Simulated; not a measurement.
**SiC (F-43m): Bi_Si, q = 0**

How does the lattice of SiC (F-43m) respond to Bi_Si at charge 0, and which states lie at the filling edge? The model is a cell of 54 host atoms with 1 Si taken out and 1 Bi put in.

Method: plane-wave PAW DFT, r2SCAN; relaxation and single points of a defect supercell.

## 1. Set-up

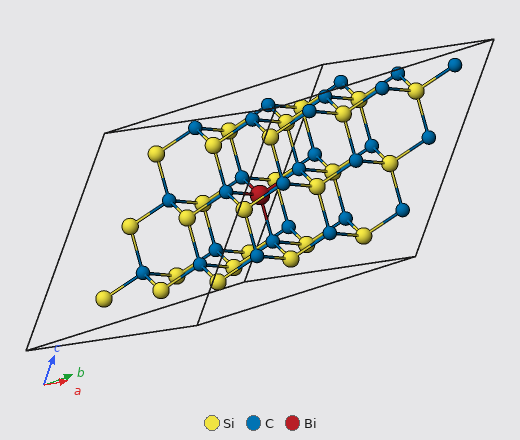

The cell as given, from a free direction (silicon yellow, carbon blue, bismuth red).

The cell holds 54 atoms: 26 Si, 27 C and 1 Bi. Cell: a = 9.242 Å, b = 9.242 Å, c = 9.242 Å, α = 60.0°, β = 60.0°, γ = 60.0°. It derives from SiC (space group F-43m). Nearest the centre at fractional (0.333, 0.667, 0.667): Bi35 at 0.00 Å, C30 at 1.89 Å, C34 at 1.89 Å, C36 at 1.89 Å, C18 at 1.89 Å, Si25 at 3.08 Å, Si23 at 3.08 Å, Si13 at 3.08 Å.

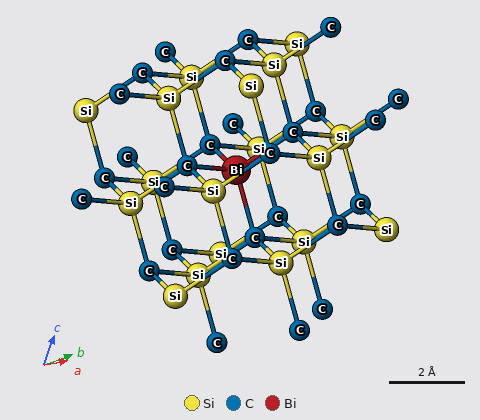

The atoms within 5 Å of the centre.

Known beforehand: the electronic dielectric constant, 7.06, and the static one, 10.43, computed on the host (DFPT, PBEsol, on the r2SCAN cell), and a cell off the functional's own equilibrium shifts the ionic part.

The cell's shortest repeat is 9.2 Å.

Spin is on, and the cell's moment is fixed at 1 μB.

## 2. Relaxing the atoms, r2SCAN

Random displacements of about 0.05 Å break the site symmetry at the start, so that the relaxation can reach a distorted minimum if there is one. Forces are taken on a 2×2×2 shifted mesh. The electron count is odd, so at least one spin is unpaired; this run locks the moment at 1 μB.

q0_M1.relax/input.yaml reads:

```yaml
crystal:
  lattice:
    - [0.0, 6.53488873, 6.53488873]
    - [6.53488873, 0.0, 6.53488873]
    - [6.53488873, 6.53488873, 0.0]
  atoms:
    - { symbol: Si, position: [0.0, 0.0, 0.0] }
    - { symbol: C, position: [0.08333333, 0.08333333, 0.08333333] }
    - { symbol: Si, position: [0.0, 0.0, 0.33333333] }
    - { symbol: C, position: [0.08333333, 0.08333333, 0.41666667] }
    - { symbol: Si, position: [0.0, 0.0, 0.66666667] }
    - { symbol: C, position: [0.08333333, 0.08333333, 0.75] }
    - { symbol: Si, position: [0.0, 0.33333333, 0.0] }
    - { symbol: C, position: [0.08333333, 0.41666667, 0.08333333] }
    - { symbol: Si, position: [0.0, 0.33333333, 0.33333333] }
    - { symbol: C, position: [0.08333333, 0.41666667, 0.41666667] }
    - { symbol: Si, position: [0.0, 0.33333333, 0.66666667] }
    - { symbol: C, position: [0.08333333, 0.41666667, 0.75] }
    - { symbol: Si, position: [0.0, 0.66666667, 0.0] }
    - { symbol: C, position: [0.08333333, 0.75, 0.08333333] }
    - { symbol: Si, position: [0.0, 0.66666667, 0.33333333] }
    - { symbol: C, position: [0.08333333, 0.75, 0.41666667] }
    - { symbol: Si, position: [0.0, 0.66666667, 0.66666667] }
    - { symbol: C, position: [0.08333333, 0.75, 0.75] }
    - { symbol: Si, position: [0.33333333, 0.0, 0.0] }
    - { symbol: C, position: [0.41666667, 0.08333333, 0.08333333] }
    - { symbol: Si, position: [0.33333333, 0.0, 0.33333333] }
    - { symbol: C, position: [0.41666667, 0.08333333, 0.41666667] }
    - { symbol: Si, position: [0.33333333, 0.0, 0.66666667] }
    - { symbol: C, position: [0.41666667, 0.08333333, 0.75] }
    - { symbol: Si, position: [0.33333333, 0.33333333, 0.0] }
    - { symbol: C, position: [0.41666667, 0.41666667, 0.08333333] }
    - { symbol: Si, position: [0.33333333, 0.33333333, 0.33333333] }
    - { symbol: C, position: [0.41666667, 0.41666667, 0.41666667] }
    - { symbol: Si, position: [0.33333333, 0.33333333, 0.66666667] }
    - { symbol: C, position: [0.41666667, 0.41666667, 0.75] }
    - { symbol: Si, position: [0.33333333, 0.66666667, 0.0] }
    - { symbol: C, position: [0.41666667, 0.75, 0.08333333] }
    - { symbol: Si, position: [0.33333333, 0.66666667, 0.33333333] }
    - { symbol: C, position: [0.41666667, 0.75, 0.41666667] }
    - { symbol: Bi, position: [0.33333333, 0.66666667, 0.66666667] }
    - { symbol: C, position: [0.41666667, 0.75, 0.75] }
    - { symbol: Si, position: [0.66666667, 0.0, 0.0] }
    - { symbol: C, position: [0.75, 0.08333333, 0.08333333] }
    - { symbol: Si, position: [0.66666667, 0.0, 0.33333333] }
    - { symbol: C, position: [0.75, 0.08333333, 0.41666667] }
    - { symbol: Si, position: [0.66666667, 0.0, 0.66666667] }
    - { symbol: C, position: [0.75, 0.08333333, 0.75] }
    - { symbol: Si, position: [0.66666667, 0.33333333, 0.0] }
    - { symbol: C, position: [0.75, 0.41666667, 0.08333333] }
    - { symbol: Si, position: [0.66666667, 0.33333333, 0.33333333] }
    - { symbol: C, position: [0.75, 0.41666667, 0.41666667] }
    - { symbol: Si, position: [0.66666667, 0.33333333, 0.66666667] }
    - { symbol: C, position: [0.75, 0.41666667, 0.75] }
    - { symbol: Si, position: [0.66666667, 0.66666667, 0.0] }
    - { symbol: C, position: [0.75, 0.75, 0.08333333] }
    - { symbol: Si, position: [0.66666667, 0.66666667, 0.33333333] }
    - { symbol: C, position: [0.75, 0.75, 0.41666667] }
    - { symbol: Si, position: [0.66666667, 0.66666667, 0.66666667] }
    - { symbol: C, position: [0.75, 0.75, 0.75] }
  host:
    repeats: [3, 3, 3]
    atoms:
      - { symbol: Si, position: [0.0, 0.0, 0.0] }
      - { symbol: C, position: [0.25, 0.25, 0.25] }
basis:
  ecutwfc: 500
  xc_grid: 2
hamiltonian:
  xc: r2scan
  pseudopotentials: { kind: paw, paw: { folder: soft_1 } }
kpoints:
  mp_grid: { grid: [2, 2, 2], shift: [0.5, 0.5, 0.5] }
magnetization:
  spin_polarized: true
  initial_magnetization: 1
  spin_locking: { lock_magnetization: hard }
scf:
  occupations: { method: fixed }
  max_iter: 100
output:
  forces: true
  charged_corrections:
    epsilon: 7.06
    static_epsilon: 10.43
    defect_position: [0.333333, 0.666667, 0.666667]
relax:
  f_tol: 0.02
  max_steps: 80
  random_displacement: { amplitude: 0.05, seed: 7298 }
checkpoint:
  write: "../q0_M1.relax.run"
  compress: false
  write_wavefunctions: true
  write_every: 100000
```

Started as:

```
> dft run input.yaml --threads 4 --pin off --max-ram 7536MiB --backend cpu --events-out ev --progress --plain --runs-dir out
```

Numbers of over 12 decimals in the logs are rounded to 6 here.

What it wrote:

```text
[... repeated set-up lines and file paths are left out, and long positions are rounded to six places ...]
Warning: This run holds its total moment fixed (magnetization.spin_locking.lock_magnetization: hard) and mixes its density by anderson or broyden (scf.mixing.algorithm, typed or taken by auto). [...]
Engine: dft, aarch64-unknown-linux-gnu
Pseudopotentials: kind: paw
Pseudopotential: Si, paw, valence charge 4, recommended cutoff 500 eV (meta_gga), soft_1/Si.paw
Pseudopotential: C, paw, valence charge 4, recommended cutoff 500 eV (meta_gga), soft_1/C.paw
Pseudopotential: Bi, paw, valence charge 15, recommended cutoff 500 eV (meta_gga), soft_1/Bi.paw
Functional definition: r2SCAN
  parameter k0 = 0.174
  parameter k1 = 0.065
  parameter a1 = 4.9479
  exchange = r2scan_x(k0 = k0, k1 = k1, a1 = a1)
  correlation = r2scan_c
Crystal: 54 atoms, lattice volume = 558.142 Å³
Basis set: ecut = 500 eV, 14163 PW (Γ), exchange–correlation on 144×144×144 points (8 copies of the dense FFT grid, shifted against one another)
Bands: 168, of which v1, the nominal top of the filled ones, is band 114 counted from 1 (113 counted from 0)
Symmetry: 1 space group operations
k-points: 4 of 8 (time reversal used)
Non-local potential: Si, projectors of the file, l = 0: 2, l = 1: 2, l = 2: 1
Non-local potential: C, projectors of the file, l = 0: 2, l = 1: 2, l = 2: 1
Non-local potential: Bi, projectors of the file, l = 0: 2, l = 1: 2, l = 2: 2, l = 3: 1
PAW form: soft (Blöchl's): semilocal exchange-correlation on the pseudo side does not see the compensation charge
PAW frozen core: Si, regenerated for the run's functional (the file was generated under x = pbe(κ = 0.804, μ = 0.219515), c = pbe(β = 0.066725))
PAW frozen core: C, regenerated for the run's functional (the file was generated under x = pbe(κ = 0.804, μ = 0.219515), c = pbe(β = 0.066725))
PAW frozen core: Bi, regenerated for the run's functional (the file was generated under x = pbe(κ = 0.804, μ = 0.219515), c = pbe(β = 0.066725))
PAW one-centre angular grid: Si, 302 points (default); XC on 160 Gauss nodes
PAW one-centre angular grid: C, 302 points (default); XC on 219 of its mesh's 2255 points in the sphere
PAW one-centre angular grid: Bi, 590 points (default); XC on 160 Gauss nodes
Initial density: superposition of atomic densities (chi_scale 0.1, normalization cell)
Starting moments: Σ|m| = 1 μB on 54 of 54 sites
Initial wavefunctions: pseudopotential atomic-orbital guess
Functional: x = r2scan, c = r2scan; τ floored in thin density (d = 2e-4 eV/Å³)
SCF iter   1: F=—  HF=-35866.034461 eV  |F-HF|=—  |Δ(HF+E_count)|=         —  Δρ=7.35e-2 (↑7.23e-2 ↓7.35e-2)  dr2=1.48e2  dr2_τ=3.90e0  dr2_m=4.41e-3  M=1.000 μB ∫|m|=1.000 μB  β_m=1.20  ethr=3.10e-3  ⟨swp⟩=5.0  Hψ=4642  notcnv=0  defer=412
preconditioner: auto → Resta (q_TF=auto, 2.348 Å⁻¹)  ε∞=3.8  [insulator: Δε(μ)=0.030 eV  Ē_g=13.758 eV  n_scr=112 (ndim 8)  ℏωp=23.2 eV  f_vac=0.000  ε∞_Penn≈3.8]
spin=Collinear: Resta preconditioning applied to the charge; magnetization (m = ρ↑ − ρ↓) channel mixes plain (no charge-response kernel on spin).
SCF iter   2: F=—  HF=-35836.793075 eV  |F-HF|=—  |Δ(HF+E_count)|=    2.92e1  Δρ=4.26e-2 (↑4.24e-2 ↓4.26e-2)  dr2=4.88e1  dr2_τ=1.98e-1  dr2_m=8.51e-5  M=1.000 μB ∫|m|=1.018 μB  β_m=1.20  ethr=3.10e-3  ⟨swp⟩=3.0  Hψ=2339  notcnv=0  defer=416  κ⁻¹=1.0e0(r=1)
SCF iter   3: F=—  HF=-35827.284201 eV  |F-HF|=—  |Δ(HF+E_count)|=    9.51e0  Δρ=1.58e-2 (↑1.58e-2 ↓1.57e-2)  dr2=3.93e0  dr2_τ=1.77e-2  dr2_m=2.28e-4  M=1.000 μB ∫|m|=1.077 μB  β_m=1.20  ethr=3.10e-3  ⟨swp⟩=3.5  Hψ=2561  notcnv=0  defer=411  κ⁻¹=6.2e-2(r=2)
SCF iter   4: F=—  HF=-35827.634668 eV  |F-HF|=—  |Δ(HF+E_count)|=   3.50e-1  Δρ=1.05e-2 (↑1.04e-2 ↓1.05e-2)  dr2=1.38e0  dr2_τ=7.58e-3  dr2_m=1.27e-4  M=1.000 μB ∫|m|=1.071 μB  β_m=1.20  ethr=1.73e-3  ⟨swp⟩=2.9  Hψ=2081  notcnv=0  defer=413  κ⁻¹=3.2e-3(r=3)
SCF iter   5: F=—  HF=-35827.859521 eV  |F-HF|=—  |Δ(HF+E_count)|=   2.25e-1  Δρ=1.11e-3 (↑1.08e-3 ↓1.11e-3)  dr2=1.68e-2  dr2_τ=4.22e-4  dr2_m=3.12e-4  M=1.000 μB ∫|m|=1.033 μB  β_m=1.20  ethr=6.09e-4  ⟨swp⟩=2.9  Hψ=1833  notcnv=0  defer=416  κ⁻¹=7.2e-5(r=4)
SCF iter   6: F=—  HF=-35827.862849 eV  |F-HF|=—  |Δ(HF+E_count)|=   3.33e-3  Δρ=7.19e-4 (↑7.19e-4 ↓7.09e-4)  dr2=7.60e-3  dr2_τ=6.55e-5  dr2_m=4.85e-5  M=1.000 μB ∫|m|=1.035 μB  β_m=1.20  ethr=7.40e-6  ⟨swp⟩=3.0  Hψ=1857  notcnv=0  defer=420  κ⁻¹=4.4e-5(r=5)
SCF iter   7: F=—  HF=-35827.864021 eV  |F-HF|=—  |Δ(HF+E_count)|=   1.17e-3  Δρ=2.79e-4 (↑2.79e-4 ↓2.73e-4)  dr2=1.07e-3  dr2_τ=1.07e-5  dr2_m=1.82e-5  M=1.000 μB ∫|m|=1.040 μB  β_m=1.20  ethr=3.35e-6  ⟨swp⟩=2.1  Hψ=2159  notcnv=0  defer=420  κ⁻¹=9.8e-6(r=6)
SCF iter   8: F=—  HF=-35827.864460 eV  |F-HF|=—  |Δ(HF+E_count)|=   4.39e-4  Δρ=1.40e-4 (↑1.40e-4 ↓1.38e-4)  dr2=3.14e-4  dr2_τ=1.75e-6  dr2_m=2.71e-6  M=1.000 μB ∫|m|=1.038 μB  β_m=1.20  ethr=4.71e-7  ⟨swp⟩=3.0  Hψ=1985  notcnv=0  defer=420  κ⁻¹=2.1e-6(r=7)
SCF iter   9: F=—  HF=-35827.864579 eV  |F-HF|=—  |Δ(HF+E_count)|=   1.19e-4  Δρ=3.76e-5 (↑3.69e-5 ↓3.76e-5)  dr2=2.24e-5  dr2_τ=2.32e-7  dr2_m=1.22e-6  M=1.000 μB ∫|m|=1.035 μB  β_m=1.20  ethr=1.38e-7  ⟨swp⟩=2.0  Hψ=1811  notcnv=0  defer=420  κ⁻¹=2.8e-7(r=8)
SCF iter  10: F=—  HF=-35827.864583 eV  |F-HF|=—  |Δ(HF+E_count)|=   3.31e-6  Δρ=1.96e-5 (↑1.94e-5 ↓1.96e-5)  dr2=7.19e-6  dr2_τ=4.69e-8  dr2_m=8.08e-8  M=1.000 μB ∫|m|=1.036 μB  β_m=1.20  ethr=4.41e-9  ⟨swp⟩=4.5  Hψ=4041  notcnv=0  κ⁻¹=9.9e-8(r=8)
SCF iter  11: F=—  HF=-35827.864581 eV  |F-HF|=—  |Δ(HF+E_count)|=   1.68e-6  Δρ=8.09e-6 (↑8.01e-6 ↓8.09e-6)  dr2=1.03e-6  dr2_τ=1.12e-8  dr2_m=4.04e-8  M=1.000 μB ∫|m|=1.037 μB  β_m=1.20  ethr=3.17e-9  ⟨swp⟩=4.0  Hψ=3697  notcnv=0  κ⁻¹=3.7e-7(r=8)
SCF iter  12: F=-35827.864581 eV  HF=-35827.864581 eV  |F-HF|=1.22e-7  |Δ(HF+E_count)|=   4.23e-7  Δρ=4.04e-6 (↑3.93e-6 ↓4.04e-6)  dr2=2.60e-7  dr2_τ=2.00e-9  dr2_m=3.68e-9  M=1.000 μB ∫|m|=1.037 μB  ethr=4.55e-10  ⟨swp⟩=3.0  Hψ=2867  notcnv=0
SCF 1 converged in 12 iterations: F = -35827.864581 eV  dr2 = 2.60e-7
  greatest PAW one-centre occupation: 0.988 electrons in one spin orbital (limit 2), on the Bi atom at site 34 (counted from 0), in its partial waves of l = 2
relax step   1: F+E_penalty+E_count = -35827.86458143 eV  Δ(F+E_penalty+E_count) = +0.000e0 eV  max|allowed force component| = 6.278e0 eV/Å  Δτ_max = 0.0000 Å  (12 SCF iters, dr2 threshold 1.00e-5 eV, accepted)
[... the SCF cycles and remarks between the steps are left out from here to the last step ...]
[...]
SCF iter   1: F=—  HF=-35833.429071 eV  |F-HF|=—  |Δ(HF+E_count)|=         —  Δρ=4.22e-4 (↑4.08e-4 ↓4.22e-4)  dr2=4.53e-3  dr2_τ=1.59e-3  dr2_m=7.70e-6  M=1.000 μB ∫|m|=1.037 μB  β_m=1.20  ethr=2.03e-5  ⟨swp⟩=6.0  Hψ=2723  notcnv=0  defer=419
SCF iter   2: F=—  HF=-35833.432125 eV  |F-HF|=—  |Δ(HF+E_count)|=   3.05e-3  Δρ=2.96e-4 (↑2.94e-4 ↓2.96e-4)  dr2=2.23e-3  dr2_τ=4.05e-6  dr2_m=2.57e-7  M=1.000 μB ∫|m|=1.038 μB  β_m=1.20  ethr=1.99e-6  ⟨swp⟩=2.0  Hψ=2327  notcnv=0  defer=419  κ⁻¹=1.0e0(r=1)
SCF iter   3: F=—  HF=-35833.431678 eV  |F-HF|=—  |Δ(HF+E_count)|=   4.47e-4  Δρ=1.41e-4 (↑1.41e-4 ↓1.41e-4)  dr2=4.42e-4  dr2_τ=1.22e-6  dr2_m=9.41e-8  M=1.000 μB ∫|m|=1.038 μB  β_m=1.20  ethr=9.83e-7  ⟨swp⟩=2.1  Hψ=1641  notcnv=0  defer=419  κ⁻¹=2.5e-1(r=2)
SCF iter   4: F=—  HF=-35833.431597 eV  |F-HF|=—  |Δ(HF+E_count)|=   8.18e-5  Δρ=5.04e-5 (↑5.01e-5 ↓5.04e-5)  dr2=5.44e-5  dr2_τ=1.61e-7  dr2_m=2.96e-8  M=1.000 μB ∫|m|=1.038 μB  β_m=1.20  ethr=1.95e-7  ⟨swp⟩=2.0  Hψ=1836  notcnv=0  defer=410  κ⁻¹=4.6e-3(r=3)
SCF iter   5: F=—  HF=-35833.431382 eV  |F-HF|=—  |Δ(HF+E_count)|=   2.14e-4  Δρ=1.86e-5 (↑1.83e-5 ↓1.86e-5)  dr2=5.48e-6  dr2_τ=2.44e-8  dr2_m=4.55e-8  M=1.000 μB ∫|m|=1.038 μB  β_m=1.20  ethr=2.39e-8  ⟨swp⟩=2.0  Hψ=1633  notcnv=0  defer=384  κ⁻¹=9.1e-4(r=4)
SCF iter   6: F=—  HF=-35833.431384 eV  |F-HF|=—  |Δ(HF+E_count)|=   1.45e-6  Δρ=1.05e-5 (↑1.04e-5 ↓1.05e-5)  dr2=1.77e-6  dr2_τ=8.89e-9  dr2_m=4.40e-9  M=1.000 μB ∫|m|=1.038 μB  β_m=1.20  ethr=2.41e-9  ⟨swp⟩=2.6  Hψ=1869  notcnv=0  defer=384  κ⁻¹=2.3e-4(r=5)
SCF iter   7: F=—  HF=-35833.431384 eV  |F-HF|=—  |Δ(HF+E_count)|=   4.38e-7  Δρ=2.94e-6 (↑2.94e-6 ↓2.85e-6)  dr2=1.29e-7  dr2_τ=8.70e-10  dr2_m=4.59e-9  M=1.000 μB ∫|m|=1.038 μB  β_m=1.20  ethr=7.78e-10  ⟨swp⟩=2.0  Hψ=1665  notcnv=0  defer=384  κ⁻¹=4.2e-5(r=6)
SCF iter   8: F=—  HF=-35833.431384 eV  |F-HF|=—  |Δ(HF+E_count)|=   6.48e-8  Δρ=1.55e-6 (↑1.48e-6 ↓1.55e-6)  dr2=3.79e-8  dr2_τ=2.13e-10  dr2_m=2.53e-10  M=1.000 μB ∫|m|=1.038 μB  β_m=1.20  ethr=4.41e-11  ⟨swp⟩=4.0  Hψ=3630  notcnv=0  κ⁻¹=5.8e-6(r=7)
SCF iter   9: F=-35833.431384 eV  HF=-35833.431384 eV  |F-HF|=3.06e-9  |Δ(HF+E_count)|=   1.72e-8  Δρ=6.30e-7 (↑6.30e-7 ↓5.85e-7)  dr2=4.83e-9  dr2_τ=4.23e-11  dr2_m=1.34e-10  M=1.000 μB ∫|m|=1.038 μB  ethr=1.67e-11  ⟨swp⟩=3.0  Hψ=3192  notcnv=0
SCF 5 converged in 9 iterations: F = -35833.431384 eV  dr2 = 4.83e-9
relax step   5: F+E_penalty+E_count = -35833.43138417 eV  Δ(F+E_penalty+E_count) = -1.513e-3 eV  max|allowed force component| = 8.224e-3 eV/Å  Δτ_max = 0.0075 Å  (9 SCF iters, accepted)
NSCF: frozen V_eff on 4 k-points
the band table was solved once a step of the walk had ended and its energy, with any forces and stress, was formed, with the checks that follow a solve (7837 applications of the Hamiltonian). They found nothing against the state; [...]
iter 1 solved again at ethr=2.13e-12 eV; its pass at ethr=3.10e-3 eV (dr2=4.84e-9 eV) is discarded
SCF iter   1: F=—  HF=-35833.431384 eV  |F-HF|=—  |Δ(HF+E_count)|=         —  Δρ=6.30e-7 (↑6.30e-7 ↓5.85e-7)  dr2=4.83e-9  dr2_τ=4.22e-11  dr2_m=1.32e-10  M=1.000 μB ∫|m|=1.038 μB  β_m=1.20  ethr=2.13e-12  ⟨swp⟩=2.4  Hψ=4512  notcnv=0
SCF iter   2: F=-35833.431384 eV  HF=-35833.431384 eV  |F-HF|=1.72e-9  |Δ(HF+E_count)|=   1.78e-9  Δρ=4.49e-7 (↑4.49e-7 ↓4.42e-7)  dr2=2.81e-9  dr2_τ=1.59e-11  dr2_m=8.88e-12  M=1.000 μB ∫|m|=1.038 μB  ethr=2.13e-12  ⟨swp⟩=2.0  Hψ=2284  notcnv=0
SCF 6 converged in 2 iterations: F = -35833.431384 eV  dr2 = 2.81e-9
NSCF: frozen V_eff on 4 k-points
the band table was solved once a step of the walk had ended and its energy, with any forces and stress, was formed, with the checks that follow a solve (4964 applications of the Hamiltonian). They found nothing against the state; [...]
SCF converged after 2 iterations
Stability not checked: this state was not tested for a lower state beside it, because the mixer in use, unlike msr1, does not test its closes by its own steps (another_mixer; see scf.mixing.algorithm and scf.lower_state_search)
Magnetization: 1.0000 μB (114.0000 up, 113.0000 down)
Absolute magnetization: 1.0424 μB (∫|ρ↑−ρ↓|, with the PAW one-centre terms)
Spin contamination: 0.0009 ħ² per cell (⟨S²⟩ above its minimum at these occupations)
Per-site moments (μB) at R_I (Å): [(0.00432331, 0.777561), (0.00179331, 0.776865), (0.00413819, 0.776885), [... 51 left out ...]
Free energy (F): -35833.431384 eV
Harris-Foulkes:  -35833.431384 eV  (|F-HF|=1.72e-9)
Internal energy: -35833.431384 eV  (E = F + TS)
E sigma→0 (E₀):  -35833.431384 eV
Fermi energy:    12.272828 (↑ 12.466115, ↓ 9.745249) eV
--- Per-component energies (eV) ---
  E_band       = 650.441410
  E_kinetic    = 3845.992083
  E_local      = -4068.141036  (includes V_loc(G=0)·N_el)
  E_nonlocal   = 1582.322925
  E_hartree    = 1488.063359
  E_xc         = -2830.855494
  E_vxc        = -3276.881518  (∫ρ·V_xc dr)
  E_paw        = -26914.605148  (= ΣΔE_a)
  E_vpaw       = -564.098903  (= ΣTr[D̂ρ^β])
  E_aug_tail   = 0.000508  (compensation charges beyond the density's cutoff)
  E_vtau       = 155.120941  (kinetic-family band-sum trace: ∫τ·v_τ [+ j·A + Jᵃ·Aᵃ] dr)
  E_ewald      = -8934.427789
  E_core_change = -1.780794  (= ΣΔE_core)
  E_smearing   = -0.000000  (= −TS)
  E_closure    = -0.000000  (closes the sum)
  Σ components = -35833.431384   (vs F -35833.431384, Δ=0.00e0)
--- Forces (eV/Å), atoms counted from 1 ---
  atom   1  Si    -0.00161422     0.00017776    -0.00012448
  atom   2  C      0.00153951     0.00030269    -0.00081653
  [... 2 atoms left out ...]
  atom   5  Si    -0.00340263     0.00409908    -0.00199868
  [... 7 atoms left out ...]
  atom  13  Si    -0.00408428     0.00065408     0.00527813
  [... 4 atoms left out ...]
  atom  18  C      0.00387921    -0.00242660    -0.00241130
  [... 4 atoms left out ...]
  atom  23  Si    -0.00257667    -0.00077215    -0.00416174
  [... 6 atoms left out ...]
  atom  30  C      0.00131963     0.00127815    -0.00195601
  atom  31  Si    -0.00304223    -0.00615060     0.00084718
  [... 2 atoms left out ...]
  atom  34  C      0.00191010    -0.00008008     0.00169794
  atom  35  Bi     0.00821054     0.00022838    -0.00220982
  atom  36  C      0.00076675    -0.00149101    -0.00077269
  [... 16 atoms left out ...]
  atom  53  Si     0.00448462     0.00056200     0.00006366
  [... 1 atom left out ...]
  max |Σ_I F_I| component: 2.62e-3 eV/Å
--- Band table (eV; the first three rows and the last of 8) ---
  k-point 0 ↑: bands = ["-13.7124", "-13.7122", "-13.7103", "-13.5086", [... 160 left out ...] "18.3784", "18.7331", "18.8395", "18.8398"]
  k-point 1 ↑: bands = ["-13.7124", "-13.7122", "-13.7103", "-13.5086", [... 160 left out ...] "18.4474", "18.4709", "18.6700", "18.7305"]
  [... further k-points left out ...]
--- Relaxed structure (5 steps of the walk, 4 accepted, 0 SCFs on fresh bases) ---
  F+E_penalty+E_count = -35833.43138417 eV   max|allowed force component| = 8.224e-3 eV/Å
  atoms:
    - { symbol: Si, position: [-0.000721, 0.000502, 0.000125] }
    - { symbol: C, position: [0.083139, 0.083488, 0.083102] }
    [... 2 atoms left out ...]
    - { symbol: Si, position: [-0.006026, 0.006443, 0.666318] }
    [... 7 atoms left out ...]
    - { symbol: Si, position: [-0.006042, 0.666704, 0.006061] }
    [... 4 atoms left out ...]
    - { symbol: C, position: [0.051397, 0.760914, 0.760531] }
    [... 4 atoms left out ...]
    - { symbol: Si, position: [0.332550, 0.006286, 0.666133] }
    [... 6 atoms left out ...]
    - { symbol: C, position: [0.426952, 0.385378, 0.760522] }
    - { symbol: Si, position: [0.332544, 0.666500, 0.005927] }
    [... 2 atoms left out ...]
    - { symbol: C, position: [0.426949, 0.760913, 0.384976] }
    - { symbol: Bi, position: [0.332499, 0.666465, 0.666059] }
    - { symbol: C, position: [0.426378, 0.760321, 0.759958] }
    [... 16 atoms left out ...]
    - { symbol: Si, position: [0.672323, 0.666495, 0.666118] }
    [... 1 atom left out ...]
```

The job ended after 9.5 min (4 threads of Arm Neoverse N1, shared host; peak memory 3.4 GiB).

[end of part 1 of 2]

[Logs are printed without paths, hosts, clocks, repeated set-up lines and the standing remarks that a program may print on its own settings, such as how far it seeks lower states.]

[Hosts, paths, dates, database ids (printed as entryN), source tags and the programs' standing remarks are cut or masked in the printed files.]

[A defect's name tells the site on which it was built; relaxed atoms can leave that site.]

[For some hosts the program warned that the k-mesh of the response run may be too coarse for force constants and the static dielectric constant; such warnings are not shown here.]
